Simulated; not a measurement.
# C3H7Al: one molecule under many settings

How do the results and run time of C3H7Al respond when the settings are drawn wide?

Program: an electronic-structure code, Gaussian basis. Level of theory: the settings change from run to run. These are calculated values, not measurements.

## (1) The molecule

The geometry comes from an earlier relaxation with PBE0-D4 in a triple-zeta def2 set; it is a stationary point, not always the lowest conformer.

SMILES `C/C=[CH]/[AlH2]`, 11 atoms, charge 0, spin multiplicity 1.

Atoms are counted from 1 here; the program's logs count them from 0.

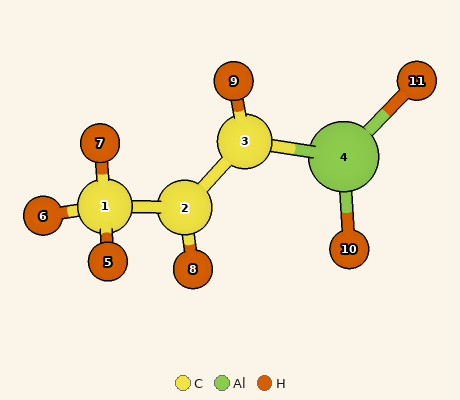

The structure; carbon yellow, aluminium green, hydrogen orange; atoms are numbered from 1 in the order of the file.

## (2) SPW92/def2-TZVP

Set apart from the defaults: atoms shaken by 0.08 Å, a grid of angular degree 23, high accuracy.

File in.yaml:

```yaml
crystal:
  periodic: [false, false, false]
  atoms:
    - {symbol: C, position_ang: [-0.603939, 1.783325, -0.004673]}
    - {symbol: C, position_ang: [-0.400067, 0.232552, -0.141015]}
    - {symbol: C, position_ang: [0.704521, -0.281026, 0.091318]}
    - {symbol: Al, position_ang: [0.703062, -2.204866, -0.187790]}
    - {symbol: H, position_ang: [-1.334096, 1.989649, 0.979660]}
    - {symbol: H, position_ang: [-0.863342, 2.424937, -0.786906]}
    - {symbol: H, position_ang: [0.403513, 2.178227, 0.463643]}
    - {symbol: H, position_ang: [-1.268850, -0.095102, -0.345115]}
    - {symbol: H, position_ang: [1.666460, 0.185762, 0.529569]}
    - {symbol: H, position_ang: [-0.550460, -2.859832, -0.601768]}
    - {symbol: H, position_ang: [1.982562, -3.271645, -0.086416]}
basis:
  gaussian: {orbitals: def2-TZVP, final_grid: {core_spheres: 8, valence_spheres: 7, degree: 23}}
hamiltonian: {xc: {name: SPW92}}
accuracy: high
output: {forces: true}
```

Launch:

```sh
$ dft run in.yaml --threads 2 --pin off --events-out ev --progress --plain --max-ram 4352MiB
```

Output, cut to the lines that bear on the results:

```text
Functional definition: SPW92
  name "SPW92"
  cite "Dirac, Proc. Camb. Phil. Soc. 26, 376 (1930) doi:10.1017/S0305004100016108"
  cite "Slater, Phys. Rev. 81, 385 (1951) doi:10.1103/PhysRev.81.385"
  cite "Perdew & Wang, Phys. Rev. B 45, 13244 (1992) doi:10.1103/PhysRevB.45.13244"
[...]
3198 factors; integrals over basis functions are off by at most 3.9e-9 eV
[...]
mean field -9760.83478001 eV, -358.7040620338 hartree, gradient 1.5e-8 eV, S^2 0.000000; 0 other end points of the search recorded, 0 dependent functions left out
[...]
reference -9760.83478537 eV, -358.7040622308 hartree; 19, 19 occupied and 153, 153 virtual orbitals, 3198 factors
Total energy: -9760.83478537 eV, -358.7040622308 hartree
Atom 0 at    -0.603939     1.783325    -0.004673 Å, force     1.587432    -0.991316     5.811175 eV/Å
Atom 1 at    -0.400067     0.232552    -0.141015 Å, force     0.476668     9.196580     0.485148 eV/Å
Atom 2 at     0.704521    -0.281026     0.091318 Å, force     6.757578    -4.311975     1.899733 eV/Å
Atom 3 at     0.703062    -2.204866    -0.187790 Å, force     2.190126     0.092744     0.531308 eV/Å
Atom 4 at    -1.334096     1.989649     0.979660 Å, force     1.233472    -0.477839    -2.514299 eV/Å
Atom 5 at    -0.863342     2.424937    -0.786906 Å, force    -0.799660     0.752838    -1.764151 eV/Å
Atom 6 at     0.403513     2.178227     0.463643 Å, force    -1.439629    -0.455282    -1.013651 eV/Å
Atom 7 at    -1.268850    -0.095102    -0.345115 Å, force    -6.248273    -3.813780    -1.972869 eV/Å
Atom 8 at     1.666460     0.185762     0.529569 Å, force    -1.550611     0.081644    -0.946941 eV/Å
Atom 9 at    -0.550460    -2.859832    -0.601768 Å, force    -1.825611    -0.706027    -0.548033 eV/Å
Atom 10 at     1.982562    -3.271645    -0.086416 Å, force    -0.381491     0.632414     0.032580 eV/Å
Dipole moment:    -0.097260     0.303080     0.055144 e Å
```

It took 7.5 s on 2 threads of Arm Neoverse V2, shared host; peak memory 0.64 GiB.

Largest force 9.222 eV/Å, dipole 1.55 D.

## (3) r2SCAN0/x2c-TZVPPall

Set apart from the defaults: D4 dispersion.

File in.yaml:

```yaml
crystal:
  periodic: [false, false, false]
  atoms:
    - {symbol: C, position_ang: [-0.581483, 1.798575, 0.173245]}
    - {symbol: C, position_ang: [-0.422453, 0.333416, -0.044181]}
    - {symbol: C, position_ang: [0.705261, -0.374242, 0.110959]}
    - {symbol: Al, position_ang: [0.698962, -2.273722, -0.225200]}
    - {symbol: H, position_ang: [-1.344901, 1.996790, 0.932981]}
    - {symbol: H, position_ang: [-0.924658, 2.290840, -0.742863]}
    - {symbol: H, position_ang: [0.354455, 2.262167, 0.489137]}
    - {symbol: H, position_ang: [-1.331083, -0.184065, -0.360014]}
    - {symbol: H, position_ang: [1.587966, 0.184856, 0.427652]}
    - {symbol: H, position_ang: [-0.679478, -2.924413, -0.678040]}
    - {symbol: H, position_ang: [2.002712, -3.167202, -0.063074]}
basis:
  gaussian: {orbitals: x2c-TZVPPall}
hamiltonian: {xc: {name: r2SCAN0}, dispersion: d4}
output: {forces: true}
```

Launched as before.

Output, cut to the lines that bear on the results:

```text
Functional definition: r2SCAN0
  name "r2SCAN0"
  cite "Bursch, Neugebauer, Ehlert & Grimme, J. Chem. Phys. 156, 134105 (2022) doi:10.1063/5.0086040"
  cite "Furness, Kaplan, Ning, Perdew & Sun, J. Phys. Chem. Lett. 11, 8208 (2020) doi:10.1021/acs.jpclett.0c02405"
  cite "Furness, Kaplan, Ning, Perdew & Sun, J. Phys. Chem. Lett. 11, 9248 (2020) doi:10.1021/acs.jpclett.0c03077"
  parent r2scan
[...]
1239 factors; their error is unknown
[...]
mean field -9832.41721822 eV, -361.3346681179 hartree, gradient 3.3e-5 eV, S^2 0.000000; 0 other end points of the search recorded, 0 dependent functions left out
[...]
reference -9832.41723017 eV, -361.3346685572 hartree; 19, 19 occupied and 214, 214 virtual orbitals, 1239 factors
Total energy: -9832.47189352 eV, -361.3366773979 hartree
Relativity: scalar
Atom 0 at    -0.581483     1.798575     0.173245 Å, force    -0.009387     0.109517     0.016816 eV/Å
Atom 1 at    -0.422453     0.333416    -0.044181 Å, force     0.049646    -0.110559    -0.006846 eV/Å
Atom 2 at     0.705261    -0.374242     0.110959 Å, force    -0.047938     0.063760    -0.000974 eV/Å
Atom 3 at     0.698962    -2.273722    -0.225200 Å, force    -0.012257     0.002506    -0.002410 eV/Å
Atom 4 at    -1.344901     1.996790     0.932981 Å, force     0.124981    -0.036811    -0.128607 eV/Å
Atom 5 at    -0.924658     2.290840    -0.742863 Å, force     0.053842    -0.086057     0.152164 eV/Å
Atom 6 at     0.354455     2.262167     0.489137 Å, force    -0.157419    -0.086806    -0.054886 eV/Å
Atom 7 at    -1.331083    -0.184065    -0.360014 Å, force     0.148005     0.088825     0.051961 eV/Å
Atom 8 at     1.587966     0.184856     0.427652 Å, force    -0.155269    -0.064291    -0.049745 eV/Å
Atom 9 at    -0.679478    -2.924413    -0.678040 Å, force     0.104760     0.050135     0.034208 eV/Å
Atom 10 at     2.002712    -3.167202    -0.063074 Å, force    -0.098966     0.069781    -0.011680 eV/Å
Dipole moment:    -0.090224     0.313132     0.032581 e Å
```

Run time: 7 s. Hardware: 2 threads of Arm Neoverse V2, shared host; peak memory 0.58 GiB.

Largest force 0.188 eV/Å, dipole 1.57 D.

## (4) r2SCAN50/pcseg-2

Options: atoms shaken by 0.03 Å.

File in.yaml:

```yaml
crystal:
  periodic: [false, false, false]
  atoms:
    - {symbol: C, position_ang: [-0.582252, 1.818962, 0.170717]}
    - {symbol: C, position_ang: [-0.418045, 0.370752, -0.059636]}
    - {symbol: C, position_ang: [0.709985, -0.319985, 0.107428]}
    - {symbol: Al, position_ang: [0.677115, -2.294267, -0.234653]}
    - {symbol: H, position_ang: [-1.359729, 2.009960, 0.923798]}
    - {symbol: H, position_ang: [-0.881038, 2.320617, -0.718757]}
    - {symbol: H, position_ang: [0.345724, 2.243544, 0.504942]}
    - {symbol: H, position_ang: [-1.366820, -0.206034, -0.384936]}
    - {symbol: H, position_ang: [1.583756, 0.144040, 0.470721]}
    - {symbol: H, position_ang: [-0.685980, -2.926500, -0.674014]}
    - {symbol: H, position_ang: [1.964555, -3.159694, -0.009937]}
basis:
  gaussian: {orbitals: pcseg-2}
hamiltonian: {xc: {name: r2SCAN50}}
output: {forces: true}
```

The command is unchanged.

Output, cut to the lines that bear on the results:

```text
Functional definition: r2SCAN50
  name "r2SCAN50"
  cite "Bursch, Neugebauer, Ehlert & Grimme, J. Chem. Phys. 156, 134105 (2022) doi:10.1063/5.0086040"
  cite "Furness, Kaplan, Ning, Perdew & Sun, J. Phys. Chem. Lett. 11, 8208 (2020) doi:10.1021/acs.jpclett.0c02405"
  cite "Furness, Kaplan, Ning, Perdew & Sun, J. Phys. Chem. Lett. 11, 9248 (2020) doi:10.1021/acs.jpclett.0c03077"
  parent r2scan
[...]
1227 factors; their error is unknown
[...]
mean field -9818.67542036 eV, -360.8296663609 hartree, gradient 3.4e-5 eV, S^2 0.000000; 0 other end points of the search recorded, 0 dependent functions left out
[...]
reference -9818.67543131 eV, -360.8296667634 hartree; 19, 19 occupied and 203, 203 virtual orbitals, 1227 factors
Total energy: -9818.67543131 eV, -360.8296667634 hartree
Atom 0 at    -0.582252     1.818962     0.170717 Å, force    -0.352024    -0.197751     0.848541 eV/Å
Atom 1 at    -0.418045     0.370752    -0.059636 Å, force    -1.161898    -1.393884    -0.396188 eV/Å
Atom 2 at     0.709985    -0.319985     0.107428 Å, force    -1.247762    -1.994274    -0.559018 eV/Å
Atom 3 at     0.677115    -2.294267    -0.234653 Å, force     0.060771     1.301303     0.315813 eV/Å
Atom 4 at    -1.359729     2.009960     0.923798 Å, force     0.356358    -0.059309    -0.328729 eV/Å
Atom 5 at    -0.881038     2.320617    -0.718757 Å, force    -0.260861     0.328042    -0.620257 eV/Å
Atom 6 at     0.345724     2.243544     0.504942 Å, force     0.179622     0.181015     0.141163 eV/Å
Atom 7 at    -1.366820    -0.206034    -0.384936 Å, force     1.752071     1.178849     0.485795 eV/Å
Atom 8 at     1.583756     0.144040     0.470721 Å, force     0.706962     0.792282     0.208766 eV/Å
Atom 9 at    -0.685980    -2.926500    -0.674014 Å, force    -0.085884    -0.051089    -0.066012 eV/Å
Atom 10 at     1.964555    -3.159694    -0.009937 Å, force     0.052644    -0.085184    -0.029874 eV/Å
Dipole moment:    -0.068721     0.224604     0.013046 e Å
```

Wall time 6.5 s (2 threads of Arm Neoverse V2, shared host); peak memory 0.51 GiB.

Largest force 2.418 eV/Å, dipole 1.13 D.

## (5) rPW86-PBE/aug-cc-pVTZ

Set apart from the defaults: multiplicity 3, D3(BJ) with three-body dispersion.

File in.yaml:

```yaml
crystal:
  periodic: [false, false, false]
  atoms:
    - {symbol: C, position_ang: [-0.581483, 1.798575, 0.173245]}
    - {symbol: C, position_ang: [-0.422453, 0.333416, -0.044181]}
    - {symbol: C, position_ang: [0.705261, -0.374242, 0.110959]}
    - {symbol: Al, position_ang: [0.698962, -2.273722, -0.225200]}
    - {symbol: H, position_ang: [-1.344901, 1.996790, 0.932981]}
    - {symbol: H, position_ang: [-0.924658, 2.290840, -0.742863]}
    - {symbol: H, position_ang: [0.354455, 2.262167, 0.489137]}
    - {symbol: H, position_ang: [-1.331083, -0.184065, -0.360014]}
    - {symbol: H, position_ang: [1.587966, 0.184856, 0.427652]}
    - {symbol: H, position_ang: [-0.679478, -2.924413, -0.678040]}
    - {symbol: H, position_ang: [2.002712, -3.167202, -0.063074]}
basis:
  gaussian: {orbitals: aug-cc-pVTZ}
magnetization: {spin_polarized: true, initial_magnetization: 2}
hamiltonian: {xc: {name: rPW86-PBE}, dispersion: d3bjatm}
output: {forces: true}
```

The command is unchanged.

Output, cut to the lines that bear on the results:

```text
Functional definition: rPW86-PBE
  name "rPW86-PBE"
  cite "Murray, Lee & Langreth, J. Chem. Theory Comput. 5, 2754 (2009) doi:10.1021/ct900365q"
  cite "Perdew, Burke & Ernzerhof, Phys. Rev. Lett. 77, 3865 (1996) doi:10.1103/PhysRevLett.77.3865"
  parent pbe
[...]
1391 factors; their error is unknown
[...]
mean field -9833.83761790 eV, -361.3868668434 hartree, gradient 5.0e-6 eV, S^2 2.006026; 8 other end points of the search recorded, 0 dependent functions left out
[...]
reference -9833.83782710 eV, -361.3868745312 hartree; 20, 18 occupied and 329, 331 virtual orbitals, 1391 factors
Total energy: -9834.03663734 eV, -361.3941806728 hartree
Atom 0 at    -0.581483     1.798575     0.173245 Å, force     0.354797    -0.545977    -0.005409 eV/Å
Atom 1 at    -0.422453     0.333416    -0.044181 Å, force    -6.180640     4.374936    -0.759749 eV/Å
Atom 2 at     0.705261    -0.374242     0.110959 Å, force     5.572694    -3.660065     0.733573 eV/Å
Atom 3 at     0.698962    -2.273722    -0.225200 Å, force     0.542332    -0.806698    -0.007580 eV/Å
Atom 4 at    -1.344901     1.996790     0.932981 Å, force    -0.233026     0.168985     0.129440 eV/Å
Atom 5 at    -0.924658     2.290840    -0.742863 Å, force    -0.160321     0.221734    -0.161582 eV/Å
Atom 6 at     0.354455     2.262167     0.489137 Å, force     0.081485     0.091746     0.036072 eV/Å
Atom 7 at    -1.331083    -0.184065    -0.360014 Å, force    -0.051798     0.053747    -0.003449 eV/Å
Atom 8 at     1.587966     0.184856     0.427652 Å, force     0.130040    -0.061716     0.023126 eV/Å
Atom 9 at    -0.679478    -2.924413    -0.678040 Å, force    -0.111968     0.107738    -0.008261 eV/Å
Atom 10 at     2.002712    -3.167202    -0.063074 Å, force     0.056406     0.055569     0.023820 eV/Å
Dipole moment:    -0.206040     0.744768     0.079750 e Å
```

Wall time 55 s (2 threads of Arm Neoverse V2, shared host); peak memory 1.1 GiB.

Largest force 7.610 eV/Å, dipole 3.73 D, ⟨S²⟩ 2.006.

(Continued in part 2 of 2.)
